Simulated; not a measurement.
# How the atoms sit in TiH

TiH in the cubic space group Fm3̄m, with a = 4.103 Å. This is the relaxed structure, by LDA.

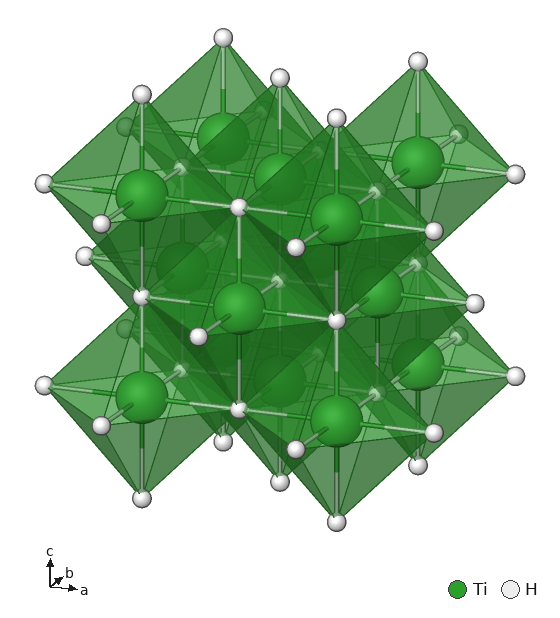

The Ti atoms sit inside the shaded polyhedra. Thin lines mark the conventional cell. Atoms beyond the cell are drawn where they complete the neighbours of those inside.

Around each Ti lie six H, at the corners of a regular octahedron, 2.05 Å away. The TiH₆ octahedra share edges and corners with one another. Each H is bound to six Ti. The bonds link all atoms into one three-dimensional net.

With 4 formula units in a cell of 69.1 Å³ the density is 4.70 g/cm³. Whether TiH takes this structure at room conditions isn't tested here.

Cost of the run (cell relaxation, LDA, TiH, 2 atoms, k-mesh 16×16×16, cutoff 420 eV): 3.5 s of wall time on 4 threads of Arm Neoverse V2, shared host.
